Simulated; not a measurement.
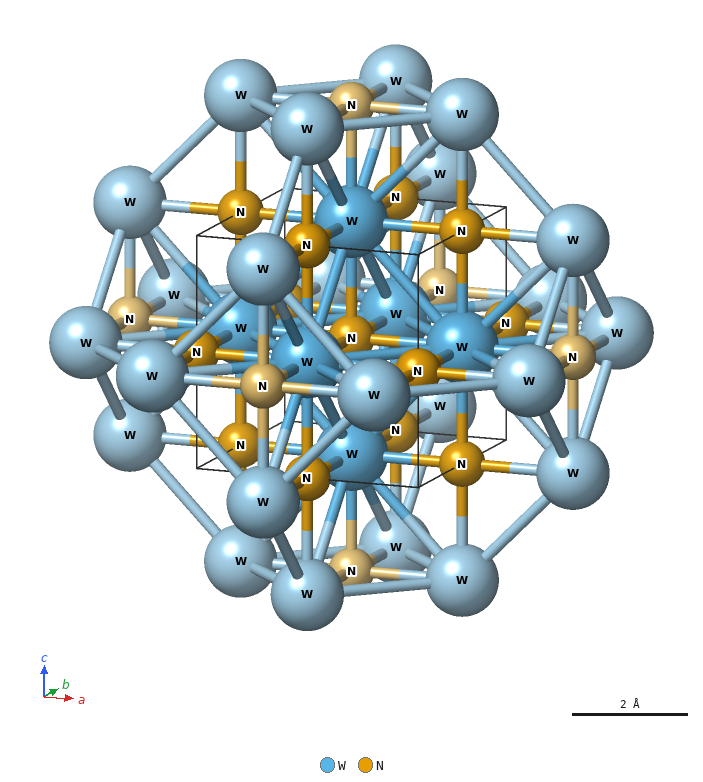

**Figure 1.** The structure (ball-and-stick view of the cell of the calculation, seen slightly off an axis; neighbours outside the cell are drawn fainter). Near neighbours in the crystal (not all of them lie inside the picture): W has 6 N at 2.09 Å and 8 W at 2.95 Å; N has 6 W at 2.09 Å; N has 4 W at 2.09 Å.

# Single-point calculation of W3N4

- system: W3N4 (Pm-3m, 7 atoms in the cell)
- method: DFT, PBE, plane waves, PAW, no spin polarisation

The structure derives from an entry of the Crystallography Open Database. Some settings of this run were made unusual or wrong on purpose.

Input
```yaml
crystal:
  lattice:
    - [4.17397537, 0.0, 0.0]
    - [0.0, 4.17397537, 0.0]
    - [0.0, 0.0, 4.17397537]
  atoms:
    - { symbol: W, position: [0.5, 0.5, 0.0] }
    - { symbol: W, position: [0.0, 0.5, 0.5] }
    - { symbol: W, position: [0.5, 0.0, 0.5] }
    - { symbol: "N", position: [0.5, 0.5, 0.5] }
    - { symbol: "N", position: [0.5, 0.0, 0.0] }
    - { symbol: "N", position: [0.0, 0.5, 0.0] }
    - { symbol: "N", position: [0.0, 0.0, 0.5] }
basis:
  ecutwfc: 420
kpoints:
  mp_grid: { grid: [8, 8, 8] }
hamiltonian:
  xc: pbe
scf:
  occupations: { method: fixed }
  max_iter: 100
output:
  forces: true
  eigenvalues: true
  stress: true
```

Command:
```bash
dft run input.yaml --threads 2 --pin off --max-ram 5120MiB --backend cpu --events-out ev --progress --plain --runs-dir out
```

Output
```
Engine: dft, x86_64-unknown-linux-gnu
Pseudopotentials: kind: paw
Pseudopotential: W, paw, valence charge 14, recommended cutoff 420 eV (normal), W.paw
Pseudopotential: N, paw, valence charge 5, recommended cutoff 420 eV (normal), N.paw
Functional definition: PBE
  parameter kappa = 0.804
  parameter beta = 0.06672455060314922
  exchange = pbe_x(kappa = kappa, mu = beta*pi^2/3)
  correlation = pbe_c(beta = beta)
Crystal: 7 atoms, lattice volume = 72.719 Å³
Basis set: ecut = 420 eV, 1365 PW (Γ), exchange–correlation on 60×60×60 points (8 copies of the dense FFT grid, shifted against one another)
Bands: 38, of which v1, the nominal top of the filled ones, is band 31 counted from 1 (30 counted from 0)
Symmetry: 48 space group operations
Space group: Pm-3m (ITA 221), of the structure as read, at distance tolerance 4.2e-5 Å
k-points: 35 of 512
Non-local potential: W, projectors of the file, l = 0: 3, l = 1: 2, l = 2: 2, l = 3: 1
Non-local potential: N, projectors of the file, l = 0: 2, l = 1: 2, l = 2: 1
PAW form: soft (Blöchl's): semilocal exchange-correlation on the pseudo side does not see the compensation charge
PAW one-centre angular grid: W, 590 points (default); XC on 64 Gauss nodes
PAW one-centre angular grid: N, 110 points (default); XC on 64 Gauss nodes
Initial density: superposition of atomic densities (neutral atoms: chi_scale 0, normalization atom), corrected by the library's trained network
Initial wavefunctions: pseudopotential atomic-orbital guess
Functional: x = pbe(κ = 0.804, μ = 0.2195149727645171), c = pbe(β = 0.06672455060314922)
SCF iter   1: F=—  HF=-32689.870021 eV  |F-HF|=—  |Δ(HF+E_count)|=         —  Δρ=1.44e-2  dr2=9.38e-2  ethr=1.77e-3  ⟨swp⟩=4.7  Hψ=4984  notcnv=0  defer=144
preconditioner: auto → Resta (q_TF=auto, 2.657 Å⁻¹)  ε∞=9.9  [insulator: Δε(μ)=0.039 eV  Ē_g=8.994 eV  n_scr=26 (ndim 8)  ℏωp=26.8 eV  f_vac=0.017  ε∞_Penn≈9.9]
SCF iter   2: F=—  HF=-32689.852007 eV  |F-HF|=—  |Δ(HF+E_count)|=   1.80e-2  Δρ=8.22e-3  dr2=3.03e-2  ethr=1.51e-4  ⟨swp⟩=2.0  Hψ=1700  notcnv=0  defer=167
SCF iter   3: F=—  HF=-32689.846261 eV  |F-HF|=—  |Δ(HF+E_count)|=   5.75e-3  Δρ=3.17e-3  dr2=7.93e-3  ethr=4.89e-5  ⟨swp⟩=2.0  Hψ=1973  notcnv=0  defer=169
SCF iter   4: F=—  HF=-32689.844913 eV  |F-HF|=—  |Δ(HF+E_count)|=   1.35e-3  Δρ=1.06e-3  dr2=5.11e-4  ethr=1.28e-5  ⟨swp⟩=2.0  Hψ=1973  notcnv=0  defer=169
SCF iter   5: F=—  HF=-32689.844855 eV  |F-HF|=—  |Δ(HF+E_count)|=   5.74e-5  Δρ=6.17e-4  dr2=2.52e-4  ethr=8.24e-7  ⟨swp⟩=2.0  Hψ=1756  notcnv=0  defer=119
SCF iter   6: F=—  HF=-32689.844860 eV  |F-HF|=—  |Δ(HF+E_count)|=   4.53e-6  Δρ=4.62e-4  dr2=1.14e-4  ethr=4.06e-7  ⟨swp⟩=2.0  Hψ=1902  notcnv=0  defer=71
SCF iter   7: F=—  HF=-32689.844839 eV  |F-HF|=—  |Δ(HF+E_count)|=   2.09e-5  Δρ=1.68e-4  dr2=1.65e-5  ethr=1.84e-7  ⟨swp⟩=2.0  Hψ=1722  notcnv=0  defer=65
SCF iter   8: F=—  HF=-32689.845499 eV  |F-HF|=—  |Δ(HF+E_count)|=   6.60e-4  Δρ=4.33e-5  dr2=9.25e-7  ethr=2.67e-8  ⟨swp⟩=2.0  Hψ=1968  notcnv=0  defer=64
SCF iter   9: F=-32689.845499 eV  HF=-32689.845499 eV  |F-HF|=5.05e-9  |Δ(HF+E_count)|=   6.99e-7  Δρ=1.36e-5  dr2=9.71e-8  ethr=1.00e-12  ⟨swp⟩=7.2  Hψ=11577  notcnv=0
WARN: a fill by count may have filled part of one level: at k-index 3 the highest filled band, 18.437484 eV, and the lowest empty band, 18.437484 eV, stand 1.776e-14 eV apart, within the solve's uncertainty, 3.162e-4 eV. If they are one level, whatever splits it, however little, can move the result. A smearing (`scf.occupations.method` with a `width`) well over the split that the run's distortions make, where the deck can take one, can fill the level evenly. On an open shell (a free atom, a radical) an even fill, a smearing's or one that the run's symmetry operations hold, can lie tenths of an eV above a state that splits the level, and an energy difference taken against it is then off by as much. To look for that state on an open shell, re-run with `crystal.symmetry.detect: false`, without `crystal.symmetry.time_reversal: true` (on a non-collinear deck from a starting moment too), where the deck allows it, and compare the energies; that run can end on one of several states, or fail to converge. If the gap is true, a tighter SCF threshold (`scf.convergence.dr2_threshold`, or `saddle.dr2_threshold`, `phonons.dr2_threshold` by `fd` or `hamiltonian.hubbard.lr.dr2_threshold` where that key governs the SCF) lowers that uncertainty; where it stays it is the eigensolver's: a larger `scf.n_extra_bands` or, on support functions, `scf.eigensolver.kind: davidson` lowers it. See `scf.occupations.method`, Limitations, in the input reference
SCF 1 converged in 9 iterations: F = -32689.845499 eV  dr2 = 9.71e-8
  greatest PAW one-centre occupation: 1.000 electrons in one spin orbital (limit 2), on the W atom at site 1 (counted from 0), in its partial waves of l = 0
```

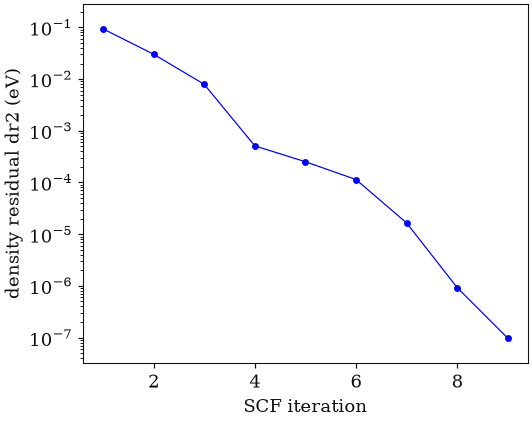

**Figure 2.** Convergence of the self-consistent field: density residual dr2 against the SCF iteration. The residual falls at every step.

```
SCF converged after 9 iterations
Free energy (F): -32689.845499 eV
Harris-Foulkes:  -32689.845499 eV  (|F-HF|=5.05e-9)
Internal energy: -32689.845499 eV  (E = F + TS)
E sigma→0 (E₀):  -32689.845499 eV
Fermi energy:    20.768305 eV
--- Per-component energies (eV) ---
  E_band       = -254.980897
  E_kinetic    = 1888.358936
  E_local      = -2912.290027  (includes V_loc(G=0)·N_el)
  E_nonlocal   = 182.728249
  E_hartree    = 1031.775334
  E_xc         = -1043.890843
  E_vxc        = -1025.685161  (∫ρ·V_xc dr)
  E_paw        = -26196.776271  (= ΣΔE_a)
  E_vpaw       = -451.642044  (= ΣTr[D̂ρ^β])
  E_aug_tail   = 0.000250  (compensation charges beyond the density's cutoff)
  E_ewald      = -5639.751127
  E_smearing   = -0.000000  (= −TS)
  E_closure    = -0.000000  (closes the sum)
  Σ components = -32689.845499   (vs F -32689.845499, Δ=0.00e0)
--- Forces (eV/Å), atoms counted from 1 ---
  atom   1  W      0.00000000    -0.00000000     0.00000000
  atom   2  W      0.00000000     0.00000000     0.00000000
  atom   3  W      0.00000000    -0.00000000     0.00000000
  atom   4  N      0.00000000    -0.00000000     0.00000000
  atom   5  N     -0.00000000    -0.00000000    -0.00000000
  atom   6  N      0.00000000    -0.00000000     0.00000000
  atom   7  N      0.00000000     0.00000000    -0.00000000
  max |Σ_I F_I| component: 1.48e-28 eV/Å
--- Stress (GPa, compression-positive) ---
       14.703120      -0.000000       0.000000
       -0.000000      14.703120       0.000000
        0.000000       0.000000      14.703120
  P = ⅓ Tr σ = 14.7031 GPa (147.031 kbar)
--- Band table (eV; the first three rows and the last of 35) ---
  k-point 0: bands = ["-56.1060", "-56.0314", "-56.0314", "-20.7441", "-20.7441", "-20.7441", "-20.3301", "-20.3301", "-20.3301", "-20.1306", "-20.1306", "-20.1306", "0.0772", "2.1245", "3.1715", "3.1715", "13.1030", "13.1030", "13.1030", "14.0441", "14.0441", "14.0441", "15.3315", "15.3315", "15.3315", "16.0663", "16.0663", "16.0663", "17.3537", "17.3537", "17.3537", "18.6747", "18.6747", "18.6747", "19.3756", "19.3756", "20.9575", "22.3977"]
  k-point 1: bands = ["-56.1035", "-56.0339", "-56.0314", "-20.7313", "-20.7313", "-20.7250", "-20.3340", "-20.3340", "-20.3330", "-20.1585", "-20.1402", "-20.1402", "0.2005", "2.2213", "3.1777", "3.2932", "12.6846", "13.0307", "13.0307", "13.7617", "13.7617", "14.0930", "14.5759", "15.3085", "15.6440", "15.6440", "16.2613", "16.2613", "16.8845", "16.9338", "16.9338", "18.5522", "19.2515", "19.2515", "19.4375", "20.3818", "21.3653", "22.2843"]
  k-point 2: bands = ["-56.0965", "-56.0409", "-56.0313", "-20.6972", "-20.6972", "-20.6689", "-20.3466", "-20.3466", "-20.3398", "-20.2357", "-20.1634", "-20.1634", "0.5205", "2.4654", "3.1958", "3.6119", "11.7276", "12.8501", "12.8501", "13.1518", "13.4000", "13.4000", "13.8948", "14.2202", "15.7480", "15.7480", "16.3668", "16.3668", "16.4234", "17.1883", "17.1883", "18.2549", "19.5384", "20.1985", "20.1985", "21.6704", "21.8200", "21.8848"]
  k-point 34: bands = ["-56.0561", "-56.0561", "-56.0561", "-21.0879", "-20.6857", "-20.6857", "-20.6857", "-20.1569", "-20.1569", "-20.0942", "-20.0942", "-20.0942", "3.0392", "4.7972", "4.7972", "4.7972", "8.7543", "8.7543", "8.7543", "10.7763", "11.6341", "11.6341", "11.6341", "11.8631", "11.8631", "11.8631", "16.6074", "16.6074", "20.7683", "20.7683", "20.7683", "21.3323", "21.3323", "21.3323", "22.1284", "22.1284", "22.4058", "25.1325"]
```

What the run reported

- outcome: converged
- space group (tolerance 0.01 Å): Pm-3m (221)
- electrons treated: 62
- free energy: −32689.8455 eV
- Fermi energy: 20.768 eV
- gap on the k-point mesh: none (metallic)
- pressure: 14.70 GPa
- largest force (length of the vector): under 0.001 eV/Å
- hardware: 2 threads of Intel Xeon @ 2.50GHz (Skylake/Cascade Lake), 32 GiB of memory available, shared host
- wall time: 5.3 s (CPU time 10 s)
- peak memory: 0.43 GiB

What went wrong

The input was spoiled on purpose: fixed occupations whatever the gap (`scf.occupations`). Fixed occupations are valid only where a gap stays open. The run converged all the same; its numbers are those of the faulty input and shouldn't be used. Notes on the run: filled and empty bands overlap.
